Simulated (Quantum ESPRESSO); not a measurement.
Run report: Ti, workfunction calculation (part 1 of 2)

- system: Ti (slab, 7 atoms in the cell)
- method: Kohn-Sham DFT of a periodic cell, PBE, PseudoDojo 0.4.1 SR PBE standard, no spin polarisation (Quantum ESPRESSO 7.5)

The structure derives from an entry of the Crystallography Open Database.

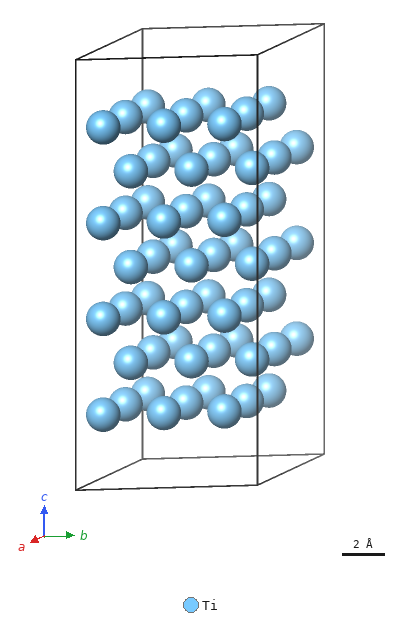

The structure (spheres-only view of the 3 × 3 repeat of the cell, with the vacuum cut short, seen slightly off an axis).

**The input**
```
&CONTROL
  calculation = 'scf'
  prefix = 'pwscf'
  outdir = './tmp'
  pseudo_dir = './pseudo'
  tprnfor = .true.
  disk_io = 'low'
/
&SYSTEM
  ibrav = 0
  celldm(1) = 8
  nat = 7
  ntyp = 1
  ecutwfc = 84
  nbnd = 55
  occupations = 'smearing'
  smearing = 'fd'
  degauss = 0.00367493
/
&ELECTRONS
  conv_thr = 7d-09
  electron_maxstep = 150
  mixing_beta = 0.3
  mixing_mode = 'local-TF'
/
ATOMIC_SPECIES
Ti    47.8670 Ti.upf
CELL_PARAMETERS alat
  0.6968360030452   0.0000000000000   0.0000000000000
 -0.3484180015259   0.6034776809107   0.0000000000000
  0.0000000000000   0.0000000000000   6.8639577161720
ATOMIC_POSITIONS crystal
Ti     0.6666666667    0.3333333334    0.2581044807
Ti     0.3333333333    0.6666666666    0.3387363205
Ti     0.6666666667    0.3333333334    0.4193681602
Ti     0.3333333333    0.6666666666    0.5000000000
Ti     0.6666666667    0.3333333334    0.5806318398
Ti     0.3333333333    0.6666666666    0.6612636795
Ti     0.6666666667    0.3333333334    0.7418955193
K_POINTS automatic
10 10 1 0 0 0
```

**File pp_density.in**
```
&INPUTPP
  prefix = 'pwscf'
  outdir = './tmp'
  filplot = 'density.dat'
  plot_num = 0
/
&PLOT
  nfile = 1
  filepp(1) = 'density.dat'
  iflag = 3
  output_format = 6
  fileout = 'density.cube'
/
```

**File pp_potential.in**
```
&INPUTPP
  prefix = 'pwscf'
  outdir = './tmp'
  filplot = 'potential.dat'
  plot_num = 11
/
&PLOT
  nfile = 1
  filepp(1) = 'potential.dat'
  iflag = 3
  output_format = 6
  fileout = 'potential.cube'
/
```

**File pp_elf.in**
```
&INPUTPP
  prefix = 'pwscf'
  outdir = './tmp'
  filplot = 'elf.dat'
  plot_num = 8
/
&PLOT
  nfile = 1
  filepp(1) = 'elf.dat'
  iflag = 3
  output_format = 6
  fileout = 'elf.cube'
/
```

Hardware: 1 thread of Arm Neoverse V2, 24 GiB of memory available, shared host.

Launched with:
```bash
OMP_NUM_THREADS=1 pw.x -in pw.in > pw.out
OMP_NUM_THREADS=1 pp.x -in pp_density.in > pp_density.out
OMP_NUM_THREADS=1 pp.x -in pp_potential.in > pp_potential.out
OMP_NUM_THREADS=1 pp.x -in pp_elf.in > pp_elf.out
```

**Output**
```
This program is part of the open-source Quantum ESPRESSO suite
     for quantum simulation of materials; please cite
         "P. Giannozzi et al., J. Phys.:Condens. Matter 21 395502 (2009);
         "P. Giannozzi et al., J. Phys.:Condens. Matter 29 465901 (2017);
         "P. Giannozzi et al., J. Chem. Phys. 152 154105 (2020);
          URL
     in publications or presentations arising from this work. More details at

     Message from routine setup:
     using ibrav=0 with symmetry is DISCOURAGED, use correct ibrav instead

     G-vector sticks info
     --------------------
     sticks:   dense  smooth     PW     G-vecs:    dense   smooth      PW
     Sum         721     721    211               153657   153657   23891

     Using Slab Decomposition

     bravais-lattice index     =            0
     lattice parameter (alat)  =       8.0000  a.u.
     unit-cell volume          =    1477.8704 (a.u.)^3
     number of atoms/cell      =            7
     number of atomic types    =            1
     number of electrons       =        84.00
     number of Kohn-Sham states=           55
     kinetic-energy cutoff     =      84.0000  Ry
     charge density cutoff     =     336.0000  Ry
     scf convergence threshold =      7.0E-09
     mixing beta               =       0.3000
     number of iterations used =            8  local-TF  mixing
     Exchange-correlation= PBE
                           (   1   4   3   4   0   0   0)

     celldm(1)=   8.000000  celldm(2)=   0.000000  celldm(3)=   0.000000
     celldm(4)=   0.000000  celldm(5)=   0.000000  celldm(6)=   0.000000

     crystal axes: (cart. coord. in units of alat)
               a(1) = (   0.696836   0.000000   0.000000 )
               a(2) = (  -0.348418   0.603478   0.000000 )
               a(3) = (   0.000000   0.000000   6.863958 )

     reciprocal axes: (cart. coord. in units 2 pi/alat)
               b(1) = (  1.435058  0.828531 -0.000000 )
               b(2) = (  0.000000  1.657062  0.000000 )
               b(3) = (  0.000000 -0.000000  0.145689 )

     PseudoPot. # 1 for Ti read from file:
     Ti.upf
     Pseudo is Norm-conserving + core correction, Zval = 12.0
     Generated using ONCVPSP code by D. R. Hamann
     Using radial grid of 1586 points,  6 beta functions with:
                l(1) =   0
                l(2) =   0
                l(3) =   1
                l(4) =   1
                l(5) =   2
                l(6) =   2

     atomic species   valence    mass     pseudopotential
     Ti               12.00    47.86700     Ti( 1.00)

     12 Sym. Ops. (no inversion) found

   Cartesian axes

     site n.     atom                  positions (alat units)
         1        Ti     tau(   1) = (   0.3484180   0.2011592   1.7716182  )
         2        Ti     tau(   2) = (  -0.0000000   0.4023185   2.3250718  )
         3        Ti     tau(   3) = (   0.3484180   0.2011592   2.8785253  )
         4        Ti     tau(   4) = (  -0.0000000   0.4023185   3.4319789  )
         5        Ti     tau(   5) = (   0.3484180   0.2011592   3.9854324  )
         6        Ti     tau(   6) = (  -0.0000000   0.4023185   4.5388859  )
         7        Ti     tau(   7) = (   0.3484180   0.2011592   5.0923395  )

     number of k points=    14  Fermi-Dirac smearing, width (Ry)=  0.0037
                       cart. coord. in units 2pi/alat
        k(    1) = (   0.0000000   0.0000000   0.0000000), wk =   0.0200000
        k(    2) = (   0.0000000   0.1657062   0.0000000), wk =   0.1200000
        k(    3) = (   0.0000000   0.3314124   0.0000000), wk =   0.1200000
        k(    4) = (   0.0000000   0.4971186   0.0000000), wk =   0.1200000
        k(    5) = (   0.0000000   0.6628248   0.0000000), wk =   0.1200000
        k(    6) = (   0.0000000  -0.8285311   0.0000000), wk =   0.0600000
        k(    7) = (   0.1435058   0.2485593   0.0000000), wk =   0.1200000
        k(    8) = (   0.1435058   0.4142655   0.0000000), wk =   0.2400000
        k(    9) = (   0.1435058   0.5799717   0.0000000), wk =   0.2400000
        k(   10) = (   0.1435058   0.7456780   0.0000000), wk =   0.2400000
        k(   11) = (   0.2870116   0.4971186   0.0000000), wk =   0.1200000
        k(   12) = (   0.2870116   0.6628248   0.0000000), wk =   0.2400000
        k(   13) = (   0.2870116   0.8285311   0.0000000), wk =   0.1200000
        k(   14) = (   0.4305174   0.7456780   0.0000000), wk =   0.1200000

     Dense  grid:   153657 G-vectors     FFT dimensions: (  36,  36, 324)

     Initial potential from superposition of free atoms

     starting charge      83.9889, renormalised to      84.0000

     negative rho (up, down):  3.077E-05 0.000E+00
     Starting wfcs are   70 randomized atomic wfcs

     Self-consistent Calculation

     iteration #  1     ecut=    84.00 Ry     beta= 0.30
     Davidson diagonalization with overlap
     ethr =  1.00E-02,  avg # of iterations =  2.9

     total energy              =    -830.84517356 Ry
     estimated scf accuracy    <      10.58269855 Ry

     iteration #  2     ecut=    84.00 Ry     beta= 0.30
     Davidson diagonalization with overlap
     ethr =  1.00E-02,  avg # of iterations =  1.0

     total energy              =    -830.84818197 Ry
     estimated scf accuracy    <       1.87322459 Ry

     iteration #  3     ecut=    84.00 Ry     beta= 0.30
     Davidson diagonalization with overlap
     ethr =  2.23E-03,  avg # of iterations =  1.1

     total energy              =    -830.78512737 Ry
     estimated scf accuracy    <       0.35605053 Ry

     iteration #  4     ecut=    84.00 Ry     beta= 0.30
     Davidson diagonalization with overlap
     ethr =  4.24E-04,  avg # of iterations =  3.1

     total energy              =    -830.81145633 Ry
     estimated scf accuracy    <       5.56970583 Ry

     iteration #  5     ecut=    84.00 Ry     beta= 0.30
     Davidson diagonalization with overlap
     ethr =  4.24E-04,  avg # of iterations =  2.0

     total energy              =    -830.81960687 Ry
     estimated scf accuracy    <       1.10321365 Ry

     iteration #  6     ecut=    84.00 Ry     beta= 0.30
     Davidson diagonalization with overlap
     ethr =  4.24E-04,  avg # of iterations =  1.4

     total energy              =    -830.82948290 Ry
     estimated scf accuracy    <       0.05533895 Ry

     iteration #  7     ecut=    84.00 Ry     beta= 0.30
     Davidson diagonalization with overlap
     ethr =  6.59E-05,  avg # of iterations =  9.9

     total energy              =    -830.83951950 Ry
     estimated scf accuracy    <       0.27035523 Ry

     iteration #  8     ecut=    84.00 Ry     beta= 0.30
     Davidson diagonalization with overlap
     ethr =  6.59E-05,  avg # of iterations =  1.7

     total energy              =    -830.83931584 Ry
     estimated scf accuracy    <       0.77054084 Ry

     iteration #  9     ecut=    84.00 Ry     beta= 0.30
     Davidson diagonalization with overlap
     ethr =  6.59E-05,  avg # of iterations =  1.0

     total energy              =    -830.83348356 Ry
     estimated scf accuracy    <       0.63057945 Ry

     iteration # 10     ecut=    84.00 Ry     beta= 0.30
     Davidson diagonalization with overlap
     ethr =  6.59E-05,  avg # of iterations =  1.6

     negative rho (up, down):  6.877E-06 0.000E+00

     total energy              =    -830.82692469 Ry
     estimated scf accuracy    <       0.34978918 Ry

     iteration # 11     ecut=    84.00 Ry     beta= 0.30
     Davidson diagonalization with overlap
     ethr =  6.59E-05,  avg # of iterations =  1.8

     negative rho (up, down):  4.676E-03 0.000E+00

     total energy              =    -830.82877463 Ry
     estimated scf accuracy    <       0.01799576 Ry

     iteration # 12     ecut=    84.00 Ry     beta= 0.30
     Davidson diagonalization with overlap
     c_bands:  1 eigenvalues not converged
     ethr =  2.14E-05,  avg # of iterations =  7.1

     negative rho (up, down):  2.614E-03 0.000E+00

     total energy              =    -830.82996493 Ry
     estimated scf accuracy    <       0.00384730 Ry

     iteration # 13     ecut=    84.00 Ry     beta= 0.30
     Davidson diagonalization with overlap
     c_bands:  1 eigenvalues not converged
     c_bands:  2 eigenvalues not converged
     c_bands:  1 eigenvalues not converged
     ethr =  4.58E-06,  avg # of iterations = 12.1

     negative rho (up, down):  5.854E-03 0.000E+00

     total energy              =    -830.83025602 Ry
     estimated scf accuracy    <       0.00156315 Ry

     iteration # 14     ecut=    84.00 Ry     beta= 0.30
     Davidson diagonalization with overlap
     ethr =  1.86E-06,  avg # of iterations =  5.1

     negative rho (up, down):  3.314E-03 0.000E+00

     total energy              =    -830.83034267 Ry
     estimated scf accuracy    <       0.00742746 Ry

     iteration # 15     ecut=    84.00 Ry     beta= 0.30
     Davidson diagonalization with overlap
     ethr =  1.86E-06,  avg # of iterations =  1.2

     negative rho (up, down):  2.334E-03 0.000E+00

     total energy              =    -830.83048855 Ry
     estimated scf accuracy    <       0.00158249 Ry

     iteration # 16     ecut=    84.00 Ry     beta= 0.30
     Davidson diagonalization with overlap
     ethr =  1.86E-06,  avg # of iterations =  1.2

     negative rho (up, down):  4.802E-04 0.000E+00

     total energy              =    -830.83044913 Ry
     estimated scf accuracy    <       0.00052699 Ry

     iteration # 17     ecut=    84.00 Ry     beta= 0.30
     Davidson diagonalization with overlap
     c_bands:  1 eigenvalues not converged
     ethr =  6.27E-07,  avg # of iterations =  3.5

     negative rho (up, down):  1.359E-04 0.000E+00

     total energy              =    -830.83048331 Ry
     estimated scf accuracy    <       0.00003985 Ry

     iteration # 18     ecut=    84.00 Ry     beta= 0.30
     Davidson diagonalization with overlap
     c_bands:  1 eigenvalues not converged
     ethr =  4.74E-08,  avg # of iterations =  7.9

     negative rho (up, down):  5.914E-05 0.000E+00

     total energy              =    -830.83050861 Ry
     estimated scf accuracy    <       0.00004337 Ry

     iteration # 19     ecut=    84.00 Ry     beta= 0.30
     Davidson diagonalization with overlap
     ethr =  4.74E-08,  avg # of iterations =  2.1

     total energy              =    -830.83051206 Ry
     estimated scf accuracy    <       0.00000468 Ry

     iteration # 20     ecut=    84.00 Ry     beta= 0.30
     Davidson diagonalization with overlap
     ethr =  5.57E-09,  avg # of iterations =  6.1

     total energy              =    -830.83051297 Ry
     estimated scf accuracy    <       0.00000278 Ry

     iteration # 21     ecut=    84.00 Ry     beta= 0.30
     Davidson diagonalization with overlap
     ethr =  3.31E-09,  avg # of iterations =  1.9

     total energy              =    -830.83051362 Ry
     estimated scf accuracy    <       0.00000082 Ry

     iteration # 22     ecut=    84.00 Ry     beta= 0.30
     Davidson diagonalization with overlap
     ethr =  9.79E-10,  avg # of iterations =  3.5

     total energy              =    -830.83051388 Ry
     estimated scf accuracy    <       0.00000008 Ry

     iteration # 23     ecut=    84.00 Ry     beta= 0.30
     Davidson diagonalization with overlap
     ethr =  9.21E-11,  avg # of iterations =  6.9

     negative rho (up, down):  4.769E-06 0.000E+00

     total energy              =    -830.83051403 Ry
     estimated scf accuracy    <       0.00000004 Ry

     iteration # 24     ecut=    84.00 Ry     beta= 0.30
     Davidson diagonalization with overlap
     ethr =  5.01E-11,  avg # of iterations =  2.6

     End of self-consistent calculation

          k = 0.0000 0.0000 0.0000 ( 19175 PWs)   bands (ev):

   -51.3550 -51.3550 -51.2297 -51.1839 -51.1614 -51.1194 -51.1079 -27.8212
   -27.7921 -27.7198 -27.5640 -27.4132 -27.3279 -27.3279 -27.3279 -27.3279
   -27.2553 -27.2064 -27.2064 -27.1782 -27.1723 -27.1723 -27.1579 -27.1579
   -27.1252 -27.1252 -27.1157 -27.1157  -0.3947   0.0240   0.6261   1.3577
     2.0845   2.6498   2.9119   5.4815   5.5381   5.7110   5.8643   6.0086
     6.1889   6.2504   6.2622   6.2622   6.2821   6.2821   6.3564   6.3564
     6.3735   6.3735   6.4179   6.4658   6.4660   6.6464   6.6464

          k = 0.0000 0.1657 0.0000 ( 19128 PWs)   bands (ev):

   -51.3481 -51.3481 -51.2211 -51.1763 -51.1551 -51.1145 -51.1037 -27.8038
   -27.7796 -27.7116 -27.5648 -27.4292 -27.3735 -27.3633 -27.3383 -27.3383
   -27.2708 -27.2455 -27.2195 -27.2139 -27.1864 -27.1845 -27.1840 -27.1676
   -27.1539 -27.1536 -27.1328 -27.1221  -0.1227   0.2882   0.8802   1.6027
     2.3256   2.8871   3.1357   5.3568   5.4063   5.5569   5.6674   5.8273
     5.8878   6.0024   6.0474   6.1163   6.2065   6.3396   6.4104   6.4225
     6.4297   6.5176   6.5486   6.6244   6.6360   6.6385   6.7524

          k = 0.0000 0.3314 0.0000 ( 19162 PWs)   bands (ev):
```

The Quantum ESPRESSO run behind this took 10 min on one thread of Arm Neoverse V2. The machine was shared, so the time is rough.
